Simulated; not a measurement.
Run report: W$_{8}$C$_{8}$N, geometry relaxation (part 1 of 2)

The run: geometry relaxation of W$_{8}$C$_{8}$N (defect cell, 17 atoms in the cell). Method and program: DFT PBEsol, scalar-relativistic, plane waves, PAW, no spin polarisation.

The structure derives from a Materials Project entry. It belongs to a series of runs on one base structure; here: N interstitial, charge +0, atoms relaxed.

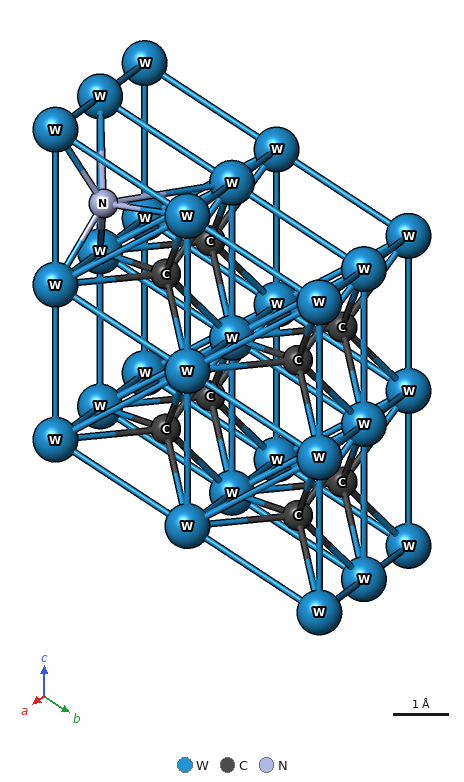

Fig. 1: The input geometry (ball-and-stick view of the cell of the calculation, seen slightly off an axis). An atom can appear more than once, as a periodic image.

## Input
```yaml
crystal:
  lattice:
    - [0.0, 0.0, -5.6555137118]
    - [2.8984787827, 5.0203125162, 0.0]
    - [2.8984787826, -5.0203125163, 0.0]
  atoms:
    - { symbol: W, position: [0.5, 0.0, 0.0] }
    - { symbol: W, position: [1.0, 0.0, 0.0] }
    - { symbol: W, position: [0.5, 0.0, 0.5] }
    - { symbol: W, position: [1.0, 0.0, 0.5] }
    - { symbol: W, position: [0.5, 0.5, 0.0] }
    - { symbol: W, position: [1.0, 0.5, 0.0] }
    - { symbol: W, position: [0.5, 0.5, 0.5] }
    - { symbol: W, position: [1.0, 0.5, 0.5] }
    - { symbol: C, position: [0.25, 0.3333333333, 0.6666666667] }
    - { symbol: C, position: [0.75, 0.3333333333, 0.6666666667] }
    - { symbol: C, position: [0.25, 0.3333333333, 0.1666666667] }
    - { symbol: C, position: [0.75, 0.3333333333, 0.1666666667] }
    - { symbol: C, position: [0.25, 0.8333333333, 0.6666666667] }
    - { symbol: C, position: [0.75, 0.8333333333, 0.6666666667] }
    - { symbol: C, position: [0.25, 0.8333333333, 0.1666666667] }
    - { symbol: C, position: [0.75, 0.8333333333, 0.1666666667] }
    - { symbol: "N", position: [0.8767381312, 0.1401333119, 0.8136464311] }
basis:
  ecutwfc: 420
  xc_grid: 2
kpoints:
  mp_grid: { grid: [4, 5, 5], shift: [0.5, 0.0, 0.0] }
hamiltonian:
  xc: pbesol
scf:
  occupations: { method: gaussian, width: 0.1 }
output:
  forces: true
  stress: false
  eigenvalues: true
  write_density: true
  write_potential: true
  elf: true
  volumetric_format: npy
relax:
  adjacent_minimum: "off"
  f_tol: 0.02
  max_steps: 60
```

Command:
```bash
dft run input.yaml --threads 4 --pin off --max-ram 10240MiB --backend cpu --events-out ev --progress --plain --runs-dir out
```

## The program's output
```
Engine: dft, aarch64-unknown-linux-gnu
Pseudopotentials: kind: paw
Pseudopotential: W, paw, valence charge 14, recommended cutoff 420 eV (normal), W.paw
Pseudopotential: C, paw, valence charge 4, recommended cutoff 420 eV (normal), C.paw
Pseudopotential: N, paw, valence charge 5, recommended cutoff 420 eV (normal), N.paw
Functional definition: PBEsol
  exchange = pbesol_x
  correlation = pbesol_c
Crystal: 17 atoms, lattice volume = 164.590 Å³
Basis set: ecut = 420 eV, 3259 PW (Γ), exchange–correlation on 80×80×80 points (8 copies of the dense FFT grid, shifted against one another)
Bands: 92, of which v1, the nominal top of the filled ones, is band 75 counted from 1 (74 counted from 0)
Symmetry: 1 space group operations
Space group: P1 (ITA 1), of the structure as read, at distance tolerance 5.5e-5 Å
k-points: 50 of 100 (time reversal used)
Non-local potential: W, projectors of the file, l = 0: 3, l = 1: 2, l = 2: 2, l = 3: 1
Non-local potential: C, projectors of the file, l = 0: 2, l = 1: 2, l = 2: 1
Non-local potential: N, projectors of the file, l = 0: 2, l = 1: 2, l = 2: 1
PAW form: soft (Blöchl's): semilocal exchange-correlation on the pseudo side does not see the compensation charge
PAW frozen core: W, regenerated for the run's functional, and the local potential with it (the file was generated under x = pbe(κ = 0.804, μ = 0.2195149727645171), c = pbe(β = 0.06672455060314922))
PAW frozen core: C, regenerated for the run's functional, and the local potential with it (the file was generated under x = pbe(κ = 0.804, μ = 0.2195149727645171), c = pbe(β = 0.06672455060314922))
PAW frozen core: N, regenerated for the run's functional, and the local potential with it (the file was generated under x = pbe(κ = 0.804, μ = 0.2195149727645171), c = pbe(β = 0.06672455060314922))
PAW one-centre angular grid: W, 590 points (default); XC on 64 Gauss nodes
PAW one-centre angular grid: C, 110 points (default); XC on 64 Gauss nodes
PAW one-centre angular grid: N, 110 points (default); XC on 64 Gauss nodes
Initial density: superposition of atomic densities (neutral atoms: chi_scale 0, normalization atom), corrected by the library's trained network
Initial wavefunctions: pseudopotential atomic-orbital guess
Functional: x = pbesol(κ = 0.804, μ = 0.12345679012345678), c = pbesol(β = 0.046)
SCF iter   1: F=—  HF=-84399.551802 eV  |F-HF|=—  |Δ(HF+E_count)|=         —  Δρ=2.06e-2  dr2=1.01e0  ethr=1.77e-3  ⟨swp⟩=5.8  Hψ=17587  notcnv=0  defer=7
preconditioner: auto → Kerker (q_TF=auto, 2.683 Å⁻¹)  [metal: Δε(μ)=0.006 eV  Ē_g=9.078 eV  σ=0.100 eV  W_gap=0.03  n_scr=58 (ndim 8)  ℏωp=26.7 eV  f_vac=0.000  D(μ)=4.27/eV (n_scr^D=26)]
SCF iter   2: F=—  HF=-84399.376603 eV  |F-HF|=—  |Δ(HF+E_count)|=   1.75e-1  Δρ=7.64e-3  dr2=1.16e-1  ethr=6.75e-4  ⟨swp⟩=2.0  Hψ=6514  notcnv=0  defer=498
SCF iter   3: F=—  HF=-84399.357928 eV  |F-HF|=—  |Δ(HF+E_count)|=   1.87e-2  Δρ=2.89e-3  dr2=1.49e-2  ethr=7.77e-5  ⟨swp⟩=2.0  Hψ=5645  notcnv=0  defer=498
SCF iter   4: F=—  HF=-84399.354801 eV  |F-HF|=—  |Δ(HF+E_count)|=   3.13e-3  Δρ=7.11e-4  dr2=1.53e-3  ethr=1.00e-5  ⟨swp⟩=2.0  Hψ=6198  notcnv=0  defer=498
SCF iter   5: F=—  HF=-84399.354572 eV  |F-HF|=—  |Δ(HF+E_count)|=   2.29e-4  Δρ=3.53e-4  dr2=2.13e-4  ethr=1.03e-6  ⟨swp⟩=2.0  Hψ=6578  notcnv=0  defer=517
SCF iter   6: F=—  HF=-84399.354538 eV  |F-HF|=—  |Δ(HF+E_count)|=   3.40e-5  Δρ=1.06e-4  dr2=2.61e-5  ethr=1.43e-7  ⟨swp⟩=2.0  Hψ=6280  notcnv=0  defer=519
SCF iter   7: F=-84399.354532 eV  HF=-84399.354534 eV  |F-HF|=1.19e-6  |Δ(HF+E_count)|=   4.45e-6  Δρ=2.75e-5  dr2=1.95e-6  ethr=6.71e-9  ⟨swp⟩=17.7  Hψ=39151  notcnv=0
SCF 1 converged in 7 iterations: F = -84399.354532 eV  dr2 = 1.95e-6
  Residual-converged pass: ⟨swp⟩=1.0  Hψ=4801  notcnv=0  max |occ|·‖R‖ = 7.1e-9 eV (tolerance 1.0e-8 eV)  dr2=1.95e-6  dr2_onsite=3.12e-8  max |Δocc| = 1.3e-10
  greatest PAW one-centre occupation: 1.000 electrons in one spin orbital (limit 2), on the W atom at site 7 (counted from 0), in its partial waves of l = 0
relax step   1: F+E_penalty+E_count = -84399.35453249 eV  Δ(F+E_penalty+E_count) = +0.000e0 eV  max|allowed force component| = 8.045e0 eV/Å  Δτ_max = 0.0000 Å  (7 SCF iters, dr2 threshold 1.00e-5 eV, accepted)
Initial density: handed on by an earlier stage of this run
Initial wavefunctions: those handed on with the density
iter 1 solved again at ethr=1.37e-3 eV; its pass at ethr=3.10e-3 eV (dr2=2.05e0 eV) is discarded
SCF iter   1: F=—  HF=-84401.742336 eV  |F-HF|=—  |Δ(HF+E_count)|=         —  Δρ=3.29e-2  dr2=2.10e0  ethr=1.37e-3  ⟨swp⟩=1.0  Hψ=17319  notcnv=0  defer=367
preconditioner: auto → Kerker (q_TF=auto, 2.683 Å⁻¹)  [metal: Δε(μ)=0.007 eV  Ē_g=9.021 eV  σ=0.100 eV  W_gap=0.04  n_scr=58 (ndim 8)  ℏωp=26.7 eV  f_vac=0.000  D(μ)=4.49/eV (n_scr^D=26)]
SCF iter   2: F=—  HF=-84401.478587 eV  |F-HF|=—  |Δ(HF+E_count)|=   2.64e-1  Δρ=1.39e-2  dr2=3.87e-1  ethr=1.37e-3  ⟨swp⟩=2.0  Hψ=5556  notcnv=0  defer=367
SCF iter   3: F=—  HF=-84401.412210 eV  |F-HF|=—  |Δ(HF+E_count)|=   6.64e-2  Δρ=3.17e-3  dr2=1.47e-2  ethr=2.60e-4  ⟨swp⟩=2.0  Hψ=6243  notcnv=0  defer=430
SCF iter   4: F=—  HF=-84401.408563 eV  |F-HF|=—  |Δ(HF+E_count)|=   3.65e-3  Δρ=6.42e-4  dr2=4.91e-4  ethr=9.89e-6  ⟨swp⟩=2.0  Hψ=6968  notcnv=0  defer=506
SCF iter   5: F=—  HF=-84401.408499 eV  |F-HF|=—  |Δ(HF+E_count)|=   6.40e-5  Δρ=1.53e-4  dr2=5.01e-5  ethr=3.29e-7  ⟨swp⟩=2.0  Hψ=6240  notcnv=0  defer=506
SCF iter   6: F=-84401.408488 eV  HF=-84401.408490 eV  |F-HF|=2.27e-6  |Δ(HF+E_count)|=   8.74e-6  Δρ=3.80e-5  dr2=3.44e-6  ethr=3.36e-8  ⟨swp⟩=19.2  Hψ=46287  notcnv=0
SCF 2 converged in 6 iterations: F = -84401.408488 eV  dr2 = 3.44e-6
relax step   2: F+E_penalty+E_count = -84401.40848764 eV  Δ(F+E_penalty+E_count) = -2.054e0 eV  max|allowed force component| = 2.313e0 eV/Å  Δτ_max = 0.1851 Å  (6 SCF iters, dr2 threshold 1.00e-4 eV, accepted)
SCF iter   1: F=—  HF=-84401.818728 eV  |F-HF|=—  |Δ(HF+E_count)|=         —  Δρ=9.66e-3  dr2=2.18e-1  ethr=1.72e-3  ⟨swp⟩=3.6  Hψ=8532  notcnv=0  defer=543
preconditioner: auto → Kerker (q_TF=auto, 2.683 Å⁻¹)  [metal: Δε(μ)=0.007 eV  Ē_g=9.059 eV  σ=0.100 eV  W_gap=0.04  n_scr=58 (ndim 8)  ℏωp=26.7 eV  f_vac=0.000  D(μ)=5.67/eV (n_scr^D=40)]
SCF iter   2: F=—  HF=-84401.789061 eV  |F-HF|=—  |Δ(HF+E_count)|=   2.97e-2  Δρ=4.98e-3  dr2=6.28e-2  ethr=1.46e-4  ⟨swp⟩=1.0  Hψ=5300  notcnv=0  defer=543
SCF iter   3: F=—  HF=-84401.775532 eV  |F-HF|=—  |Δ(HF+E_count)|=   1.35e-2  Δρ=7.28e-4  dr2=1.46e-3  ethr=4.21e-5  ⟨swp⟩=2.0  Hψ=6192  notcnv=0  defer=543
SCF iter   4: F=—  HF=-84401.775179 eV  |F-HF|=—  |Δ(HF+E_count)|=   3.52e-4  Δρ=1.49e-4  dr2=5.08e-5  ethr=9.81e-7  ⟨swp⟩=2.0  Hψ=5813  notcnv=0  defer=543
iter 5 did not close the SCF: its close was put off for the readings that it lacked (scf_convergence_deferred on its scf_iter line)
SCF iter   5: F=-84401.775166 eV  HF=-84401.775169 eV  |F-HF|=2.58e-6  |Δ(HF+E_count)|=   1.06e-5  Δρ=3.45e-5  dr2=3.72e-6  ethr=3.41e-8  ⟨swp⟩=2.0  Hψ=6248  notcnv=0  defer=543
SCF iter   6: F=-84401.775168 eV  HF=-84401.775168 eV  |F-HF|=1.41e-7  |Δ(HF+E_count)|=   5.86e-7  Δρ=8.79e-6  dr2=2.24e-7  ethr=2.49e-9  ⟨swp⟩=16.3  Hψ=37775  notcnv=0
SCF 3 converged in 6 iterations: F = -84401.775168 eV  dr2 = 2.24e-7
relax step   3: F+E_penalty+E_count = -84401.77516800 eV  Δ(F+E_penalty+E_count) = -3.667e-1 eV  max|allowed force component| = 1.923e0 eV/Å  Δτ_max = 0.0582 Å  (6 SCF iters, dr2 threshold 1.00e-4 eV, accepted)
iter 1 solved again at ethr=4.98e-4 eV; its pass at ethr=3.10e-3 eV (dr2=7.42e-1 eV) is discarded
SCF iter   1: F=—  HF=-84402.342139 eV  |F-HF|=—  |Δ(HF+E_count)|=         —  Δρ=1.85e-2  dr2=8.00e-1  ethr=4.98e-4  ⟨swp⟩=1.0  Hψ=14652  notcnv=0  defer=502
preconditioner: auto → Kerker (q_TF=auto, 2.683 Å⁻¹)  [metal: Δε(μ)=0.006 eV  Ē_g=9.069 eV  σ=0.100 eV  W_gap=0.03  n_scr=58 (ndim 8)  ℏωp=26.7 eV  f_vac=0.000  D(μ)=5.54/eV (n_scr^D=40)]
SCF iter   2: F=—  HF=-84402.238703 eV  |F-HF|=—  |Δ(HF+E_count)|=   1.03e-1  Δρ=9.43e-3  dr2=2.27e-1  ethr=4.98e-4  ⟨swp⟩=1.9  Hψ=5269  notcnv=0  defer=502
SCF iter   3: F=—  HF=-84402.194321 eV  |F-HF|=—  |Δ(HF+E_count)|=   4.44e-2  Δρ=1.48e-3  dr2=5.76e-3  ethr=1.52e-4  ⟨swp⟩=2.0  Hψ=6223  notcnv=0  defer=502
SCF iter   4: F=—  HF=-84402.192924 eV  |F-HF|=—  |Δ(HF+E_count)|=   1.40e-3  Δρ=2.92e-4  dr2=3.11e-4  ethr=3.86e-6  ⟨swp⟩=2.0  Hψ=6568  notcnv=0  defer=523
iter 5 did not close the SCF: its close was put off for the readings that it lacked (scf_convergence_deferred on its scf_iter line)
SCF iter   5: F=-84402.192852 eV  HF=-84402.192864 eV  |F-HF|=1.21e-5  |Δ(HF+E_count)|=   6.00e-5  Δρ=8.08e-5  dr2=1.80e-5  ethr=2.09e-7  ⟨swp⟩=2.0  Hψ=6211  notcnv=0  defer=523
SCF iter   6: F=-84402.192860 eV  HF=-84402.192861 eV  |F-HF|=5.49e-7  |Δ(HF+E_count)|=   3.23e-6  Δρ=1.75e-5  dr2=8.68e-7  ethr=1.21e-8  ⟨swp⟩=16.5  Hψ=40109  notcnv=0
SCF 4 converged in 6 iterations: F = -84402.192860 eV  dr2 = 8.68e-7
relax step   4: F+E_penalty+E_count = -84402.19286014 eV  Δ(F+E_penalty+E_count) = -4.177e-1 eV  max|allowed force component| = 1.193e0 eV/Å  Δτ_max = 0.2000 Å  (6 SCF iters, dr2 threshold 1.00e-4 eV, accepted)
iter 1 solved again at ethr=3.06e-4 eV; its pass at ethr=3.10e-3 eV (dr2=4.56e-1 eV) is discarded
SCF iter   1: F=—  HF=-84402.570082 eV  |F-HF|=—  |Δ(HF+E_count)|=         —  Δρ=1.63e-2  dr2=4.84e-1  ethr=3.06e-4  ⟨swp⟩=1.1  Hψ=14848  notcnv=0  defer=519
preconditioner: auto → Kerker (q_TF=auto, 2.683 Å⁻¹)  [metal: Δε(μ)=0.005 eV  Ē_g=9.051 eV  σ=0.100 eV  W_gap=0.03  n_scr=58 (ndim 8)  ℏωp=26.7 eV  f_vac=0.000  D(μ)=6.26/eV (n_scr^D=58)]
SCF iter   2: F=—  HF=-84402.493869 eV  |F-HF|=—  |Δ(HF+E_count)|=   7.62e-2  Δρ=8.38e-3  dr2=1.39e-1  ethr=3.06e-4  ⟨swp⟩=2.0  Hψ=5543  notcnv=0  defer=519
SCF iter   3: F=—  HF=-84402.463009 eV  |F-HF|=—  |Δ(HF+E_count)|=   3.09e-2  Δρ=1.24e-3  dr2=3.94e-3  ethr=9.34e-5  ⟨swp⟩=2.0  Hψ=6218  notcnv=0  defer=519
SCF iter   4: F=—  HF=-84402.462157 eV  |F-HF|=—  |Δ(HF+E_count)|=   8.51e-4  Δρ=2.34e-4  dr2=2.40e-4  ethr=2.64e-6  ⟨swp⟩=2.0  Hψ=6233  notcnv=0  defer=528
iter 5 did not close the SCF: its close was put off for the readings that it lacked (scf_convergence_deferred on its scf_iter line)
SCF iter   5: F=-84402.462100 eV  HF=-84402.462111 eV  |F-HF|=1.15e-5  |Δ(HF+E_count)|=   4.59e-5  Δρ=7.10e-5  dr2=1.63e-5  ethr=1.61e-7  ⟨swp⟩=2.0  Hψ=5848  notcnv=0  defer=528
SCF iter   6: F=-84402.462108 eV  HF=-84402.462108 eV  |F-HF|=3.42e-7  |Δ(HF+E_count)|=   3.19e-6  Δρ=1.49e-5  dr2=5.58e-7  ethr=1.09e-8  ⟨swp⟩=16.3  Hψ=40166  notcnv=0
SCF 5 converged in 6 iterations: F = -84402.462108 eV  dr2 = 5.58e-7
relax step   5: F+E_penalty+E_count = -84402.46210770 eV  Δ(F+E_penalty+E_count) = -2.692e-1 eV  max|allowed force component| = 3.349e-1 eV/Å  Δτ_max = 0.2000 Å  (6 SCF iters, dr2 threshold 1.00e-4 eV, accepted)
SCF iter   1: F=—  HF=-84402.506256 eV  |F-HF|=—  |Δ(HF+E_count)|=         —  Δρ=6.43e-3  dr2=5.69e-2  ethr=6.05e-4  ⟨swp⟩=3.9  Hψ=8602  notcnv=0  defer=531
preconditioner: auto → Kerker (q_TF=auto, 2.683 Å⁻¹)  [metal: Δε(μ)=0.019 eV  Ē_g=9.036 eV  σ=0.100 eV  W_gap=0.11  n_scr=58 (ndim 8)  ℏωp=26.7 eV  f_vac=0.000  D(μ)=7.15/eV (n_scr^D=70)]
SCF iter   2: F=—  HF=-84402.494577 eV  |F-HF|=—  |Δ(HF+E_count)|=   1.17e-2  Δρ=3.40e-3  dr2=1.79e-2  ethr=3.82e-5  ⟨swp⟩=1.4  Hψ=5319  notcnv=0  defer=531
SCF iter   3: F=—  HF=-84402.489773 eV  |F-HF|=—  |Δ(HF+E_count)|=   4.80e-3  Δρ=5.22e-4  dr2=4.83e-4  ethr=1.20e-5  ⟨swp⟩=2.0  Hψ=6206  notcnv=0  defer=531
SCF iter   4: F=—  HF=-84402.489694 eV  |F-HF|=—  |Δ(HF+E_count)|=   7.90e-5  Δρ=1.49e-4  dr2=6.34e-5  ethr=3.24e-7  ⟨swp⟩=2.0  Hψ=6205  notcnv=0  defer=531
iter 5 did not close the SCF: its close was put off for the readings that it lacked (scf_convergence_deferred on its scf_iter line)
SCF iter   5: F=-84402.489679 eV  HF=-84402.489684 eV  |F-HF|=5.06e-6  |Δ(HF+E_count)|=   1.06e-5  Δρ=4.62e-5  dr2=6.77e-6  ethr=4.25e-8  ⟨swp⟩=2.0  Hψ=5975  notcnv=0  defer=531
SCF iter   6: F=-84402.489682 eV  HF=-84402.489682 eV  |F-HF|=1.92e-7  |Δ(HF+E_count)|=   1.32e-6  Δρ=1.29e-5  dr2=2.85e-7  ethr=4.54e-9  ⟨swp⟩=15.8  Hψ=38069  notcnv=0
SCF 6 converged in 6 iterations: F = -84402.489682 eV  dr2 = 2.85e-7
relax step   6: F+E_penalty+E_count = -84402.48968205 eV  Δ(F+E_penalty+E_count) = -2.757e-2 eV  max|allowed force component| = 3.333e-2 eV/Å  Δτ_max = 0.0837 Å  (6 SCF iters, dr2 threshold 8.84e-6 eV, accepted)
SCF iter   1: F=—  HF=-84402.489733 eV  |F-HF|=—  |Δ(HF+E_count)|=         —  Δρ=1.64e-4  dr2=5.69e-5  ethr=1.90e-7  ⟨swp⟩=2.0  Hψ=7848  notcnv=0
preconditioner: auto → Kerker (q_TF=auto, 2.683 Å⁻¹)  [metal: Δε(μ)=0.023 eV  Ē_g=9.032 eV  σ=0.100 eV  W_gap=0.13  n_scr=58 (ndim 8)  ℏωp=26.7 eV  f_vac=0.000  D(μ)=7.24/eV (n_scr^D=70)]
SCF iter   2: F=—  HF=-84402.489744 eV  |F-HF|=—  |Δ(HF+E_count)|=   1.15e-5  Δρ=8.25e-5  dr2=1.66e-5  ethr=3.82e-8  ⟨swp⟩=1.0  Hψ=5300  notcnv=0
SCF iter   3: F=—  HF=-84402.489740 eV  |F-HF|=—  |Δ(HF+E_count)|=   3.95e-6  Δρ=1.20e-5  dr2=4.66e-7  ethr=1.11e-8  ⟨swp⟩=2.0  Hψ=6193  notcnv=0
iter 4 did not close the SCF: its close was put off for the readings that it lacked (scf_convergence_deferred on its scf_iter line)
SCF iter   4: F=-84402.489740 eV  HF=-84402.489740 eV  |F-HF|=1.73e-8  |Δ(HF+E_count)|=   1.11e-7  Δρ=2.59e-6  dr2=2.30e-8  ethr=3.13e-10  ⟨swp⟩=2.0  Hψ=5938  notcnv=0
iter 5 did not close the SCF: its close was put off for the readings that it lacked (scf_convergence_deferred on its scf_iter line)
SCF iter   5: F=-84402.489740 eV  HF=-84402.489740 eV  |F-HF|=1.34e-9  |Δ(HF+E_count)|=   4.38e-9  Δρ=6.55e-7  dr2=1.78e-9  ethr=1.55e-11  ⟨swp⟩=2.0  Hψ=6163  notcnv=0
SCF iter   6: F=-84402.489740 eV  HF=-84402.489740 eV  |F-HF|=5.82e-11  |Δ(HF+E_count)|=  3.20e-10  Δρ=1.55e-7  dr2=6.92e-11  ethr=1.19e-12  ⟨swp⟩=8.7  Hψ=26823  notcnv=0
SCF 7 converged in 6 iterations: F = -84402.489740 eV  dr2 = 6.92e-11
relax step   7: F+E_penalty+E_count = -84402.48974028 eV  Δ(F+E_penalty+E_count) = -5.823e-5 eV  max|allowed force component| = 2.116e-3 eV/Å  Δτ_max = 0.0011 Å  (6 SCF iters, accepted)
```

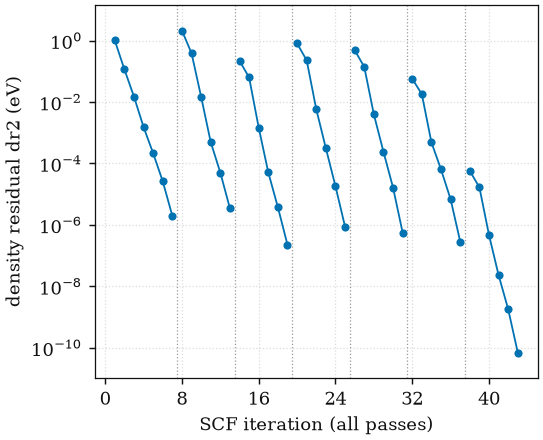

Fig. 2: Convergence of the self-consistent field: density residual dr2 against the SCF iteration. The dotted lines part the SCF passes of the relaxation: geometry steps, rejected trials and re-solves on a re-selected basis. The 7 passes take 6 to 7 iterations each, 43 in all.

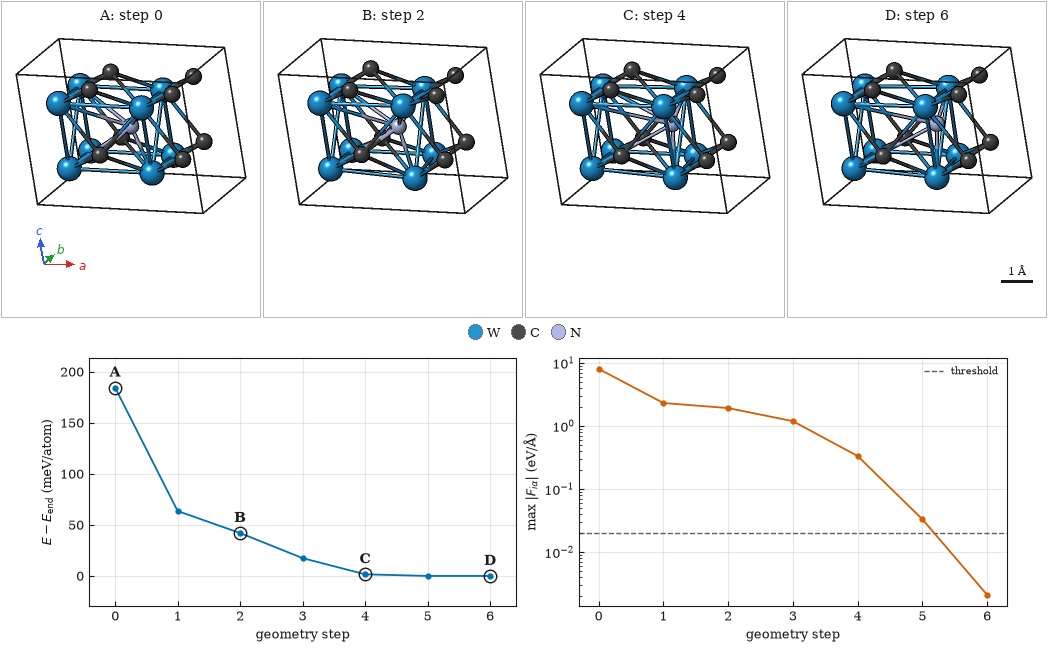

Fig. 3: Frames of the relaxation (ball-and-stick view of the cell of the calculation (origin shifted), seen slightly off an axis) above the curves, on which the letters mark them (the first geometry is step 0 here and step 1 in the log).

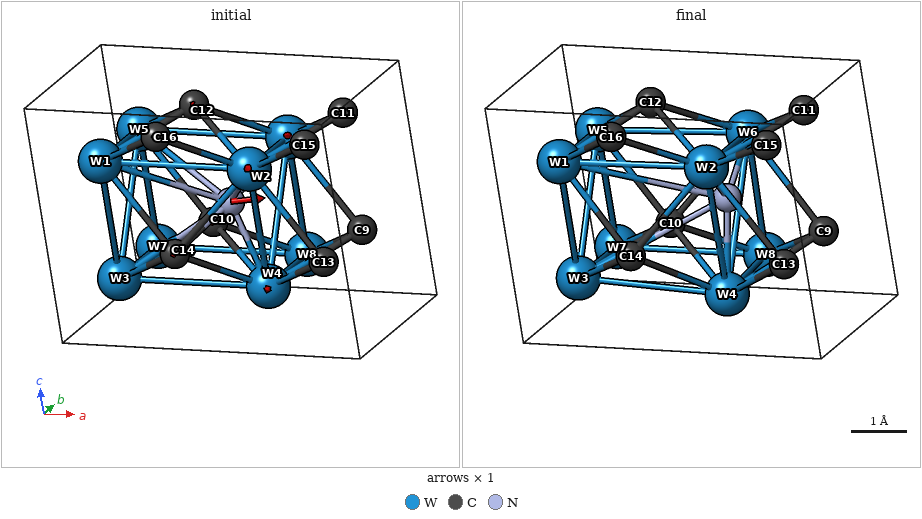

Fig. 4: Before (left) and after (right) the relaxation, at one scale (ball-and-stick view of the cell of the calculation (origin shifted), seen slightly off an axis). The red arrows give the displacements, at true length. N17 moves most: 0.67 Å. Largest moves by element: N 0.67 Å, W 0.15 Å, C 0.10 Å. The cell doesn't change. Among the contacts that change: W3–N17 2.651 → 3.280 Å, W1–N17 2.691 → 3.280 Å, C14–N17 1.699 → 2.258 Å, W5–N17 2.794 → 3.280 Å. Bonds break: C14–N17 (1.70 → 2.26 Å). Among the angles that change: W1–N17–W4 131.7° → 104.7°, W2–N17–W3 130.7° → 104.7°, W3–N17–W6 123.2° → 104.7°. The energy falls by 184 meV per atom in 6 geometry steps. The largest force component goes from 8 to 0.0021 eV/Å. (Atoms are counted from 1 in the order of the input.)

Run time: a run of the PBEsol relaxation behind this (17 atoms in its input) took 2.9 min (wall time) on 4 threads of Arm Neoverse V2, with a peak memory of 0.95 GiB. The host was shared, and the program was a development build.
